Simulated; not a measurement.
# Zr_Ta in TaAlO4 (C2/m): charge-transition levels and formation energies, part 2 of 2

Wanted: the transition levels of a substitutional impurity in TaAlO4 (C2/m), from a cell of 24 host atoms with 1 Ta taken out and 1 Zr put in.

Place-levels on PBEsol runs: charge-transition levels and formation energies with image-charge correction and potential alignment at the atomic sites; PAW set soft_1.

So far. Step 7 (Placing the levels, PBEsol, cutoff 380): Under PBEsol the gap is 4.12 eV, (0/−1) 0.27 eV; the stage before (PBEsol) gave a gap of 4.12 eV and levels within 0.04 eV of these.

## Step 8: Placing the levels, PBEsol, cutoff 460

Input file qm1.s3/input.yaml:

```yaml
crystal:
  checkpoint: "../qm1.relax.run"
  host: checkpoint
total_charge: -1
basis:
  ecutwfc: 460
  xc_grid: 2
hamiltonian:
  xc: pbesol
  pseudopotentials: { kind: paw, paw: { folder: soft_1 }, xc_functional: pbe }
kpoints:
  mp_grid: { grid: [2, 2, 2], shift: [0.5, 0.5, 0.5] }
scf:
  occupations: { method: fermi_dirac, width: 0.01 }
  max_iter: 60
output:
  forces: true
  eigenvalues: true
  charged_corrections:
    epsilon: [[3.73, 0.0, 0.13], [0.0, 4.07, 0.0], [0.13, 0.0, 3.92]]
    static_epsilon: [[10.35, 0.0, 1.0], [0.0, 13.87, 0.0], [1.0, 0.0, 10.21]]
    defect_position: [0.552922, 0.211689, 0.23172]
checkpoint:
  write: "../qm1.s3.run"
  compress: false
  write_wavefunctions: false
  write_every: 100000
```

Run time: 8.4 s. Hardware: 4 threads of Arm Neoverse V1, shared host; peak memory 0.95 GiB; 32 s of CPU time.

Input file levels.s3.yaml:

```yaml
host:
  run: host.s3.run
states: [qm1.s3.run, q0_M1.s3.run]
geometry_from:
  qm1.s3.run: qm1.relax.run
  q0_M1.s3.run: q0_M1.relax.run
  host.s3.run: host.relax.run
```

The run is started by

```bash
$ dft place-levels levels.s3.yaml -- --threads 4 --pin off --max-ram 15073MiB
```

Numbers of over 12 decimals in the logs are rounded to 6 here.

The program printed:

```text
(0/-1) 0.275 eV above the valence edge, 3.841 eV under the conduction edge
  edges by pbesol, gap 4.116 eV; the host is sampled to repeats of 15.26 Å
[... the lines on each state left out ...]
```

Run time: 0.1 s. Hardware: 4 threads.

Under PBEsol the gap is 4.12 eV, (0/−1) 0.28 eV; the stage before (PBEsol) gave a gap of 4.12 eV and levels within 0.00 eV of these.

## Step 9: Placing the levels, PBEsol, cutoff 520

qm1.s4/input.yaml, as its differences from qm1.s3/input.yaml of step 8:

```diff
@@ -5,3 +5,3 @@
 basis:
-  ecutwfc: 460
+  ecutwfc: 520
   xc_grid: 2
@@ -23,3 +23,3 @@
 checkpoint:
-  write: "../qm1.s3.run"
+  write: "../qm1.s4.run"
   compress: false
```

Elapsed: 9.4 s, on 4 threads; peak memory 1 GiB; 36 s of CPU time.

Input file levels.s4.yaml:

```yaml
host:
  run: host.s4.run
states: [qm1.s4.run, q0_M1.s4.run]
geometry_from:
  qm1.s4.run: qm1.relax.run
  q0_M1.s4.run: q0_M1.relax.run
  host.s4.run: host.relax.run
```

The run is started by

```bash
$ dft place-levels levels.s4.yaml -- --threads 4 --pin off --max-ram 15073MiB
```

The program printed:

```text
(0/-1) 0.275 eV above the valence edge, 3.841 eV under the conduction edge
  edges by pbesol, gap 4.116 eV; the host is sampled to repeats of 15.26 Å
[... the lines on each state left out ...]
```

Elapsed: 0.1 s, on 4 threads.

Under PBEsol the gap is 4.12 eV, (0/−1) 0.28 eV; the stage before (PBEsol) gave a gap of 4.12 eV and levels within 0.00 eV of these.

## Step 10: Levels against the band edges, PBEsol, cutoff 600

qm1.s5/input.yaml, as its differences from qm1.s4/input.yaml of step 9:

```diff
@@ -5,3 +5,3 @@
 basis:
-  ecutwfc: 520
+  ecutwfc: 600
   xc_grid: 2
@@ -23,3 +23,3 @@
 checkpoint:
-  write: "../qm1.s4.run"
+  write: "../qm1.s5.run"
   compress: false
```

It took 12 s on 4 threads; peak memory 1.2 GiB.

Input file levels.s5.yaml:

```yaml
host:
  run: host.s5.run
states: [qm1.s5.run, q0_M1.s5.run]
geometry_from:
  qm1.s5.run: qm1.relax.run
  q0_M1.s5.run: q0_M1.relax.run
  host.s5.run: host.relax.run
```

The run is started by

```bash
$ dft place-levels levels.s5.yaml -- --threads 4 --pin off --max-ram 15073MiB
```

The program printed:

```text
(0/-1) 0.275 eV above the valence edge, 3.841 eV under the conduction edge
  edges by pbesol, gap 4.116 eV; the host is sampled to repeats of 15.26 Å
[... the lines on each state left out ...]
```

Wall time 0.1 s (4 threads).

Under PBEsol the gap is 4.12 eV, (0/−1) 0.28 eV; the stage before (PBEsol) gave a gap of 4.12 eV and levels within 0.00 eV of these.

## Step 11: Side by side

Levels between neighbouring charges, in eV above each run's own valence top:

```csv
,gap (eV),(0/−1),CPU time a state at this stage (restarts are quicker than cold starts)
"PBEsol, 2×2×2 shifted mesh",4.12,0.28,57 s
cutoff 200 eV,4.09,0.34,21 s
cutoff 250 eV,4.12,0.24,27 s
cutoff 380 eV,4.12,0.27,42 s
cutoff 460 eV,4.12,0.28,60 s
cutoff 520 eV,4.12,0.28,65 s
cutoff 600 eV,4.12,0.28,82 s
```

Cost of the single points in the series (mean over the states), on Arm Neoverse V1, shared host:

```csv
setting,threads,wall time,peak memory (GiB),SCF cycles,plane waves
cutoff 200 eV,4,5.6 s,0.52,14,1815
cutoff 250 eV,4,7.2 s,0.61,14,2557
cutoff 380 eV,4,11 s,0.87,14,4727
cutoff 460 eV,4,16 s,1.0,14,6347
cutoff 520 eV,4,17 s,1.1,14,7617
cutoff 600 eV,4,22 s,1.4,14,9429
```

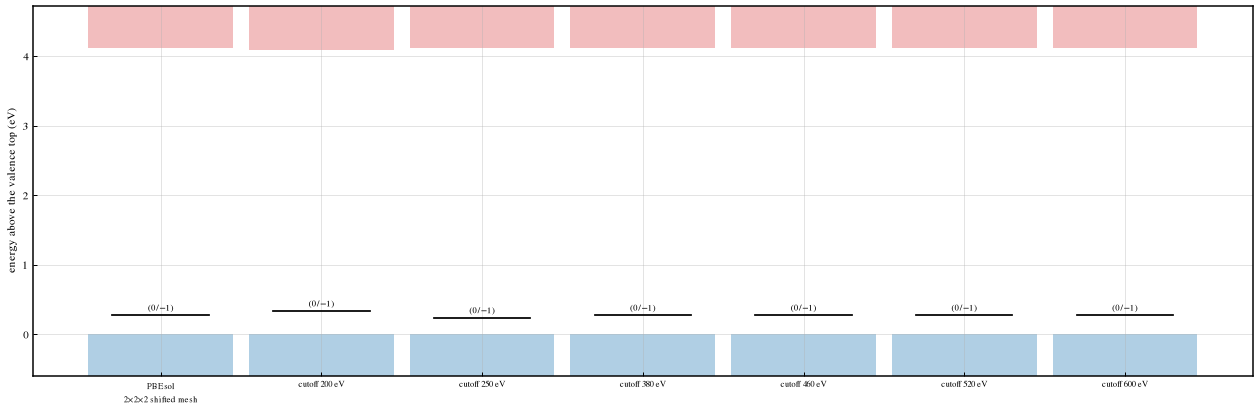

Levels between stable charges at each rung, each against its own band edges (shaded).

## Step 12: What came out

```
gap of the host                                                             : 4.12 eV (PBEsol)
level (0/minus 1)                                                           : 0.28 eV above the valence top
lowest of the charges placed, just above the valence top (0.02 eV)          : 0
lowest of the charges placed, just below the conduction bottom (0.02 eV)    : −1
lowest formation energy at mid-gap of the charges run, elemental references : -0.15 eV
```

In words: Of the charges placed (−1 and 0), the lowest changes at 0.28 eV (0/−1) above the valence top, in a gap of 4.12 eV. Charges above 0 and below −1 were not placed, so these runs say nothing of levels that involve them. States placed: 0 at 1 μB; −1 at 0 μB. Other spin states or structures, where not listed, weren't placed. Against the last setting (cutoff 600 eV) the levels differ by up to 0.06 eV at cutoff 200 eV, 0.04 eV at cutoff 250 eV, 0.00 eV at cutoff 380 eV, 0.00 eV at cutoff 460 eV, 0.00 eV at cutoff 520 eV; coarse members of the series are not the defect's levels. Zr is taken at its element; compounds, which aren't counted here, bound the chemical potentials and would shift these formation energies. Going from one point at (¼, ¼, ¼) to a 2×2×2 shifted mesh moves the levels that carry no band-filling term by up to 0.00 eV and formation energies against the elements by up to 0.02 eV. The program doubts the alignment of potentials for at least one state, a sign that the cell is small. What this leaves open: the images are only 6.4 Å apart; PBEsol makes the gap too small and tends to spread out bound carriers; where a gas molecule sets a chemical potential or the host's formation energy, its binding is uncorrected; spin–orbit coupling, which can matter with heavy atoms, is left out; force components of up to 0.14 eV/Å remain in a run at the final settings.

[Logs are printed without paths, hosts, clocks, repeated set-up lines and the standing remarks that a program may print on its own settings, such as how far it seeks lower states.]

[Hosts, paths, dates, database ids (printed as entryN), source tags and the programs' standing remarks are cut or masked in the printed files.]

[Where a table of states has a column of steps, it counts the stored structures, which are thinned; the runs took as many ionic steps or more.]

[A defect's name tells the site on which it was built; relaxed atoms can leave that site.]

[For some hosts the program warned that the k-mesh of the response run may be too coarse for force constants and the static dielectric constant; such warnings are not shown here.]
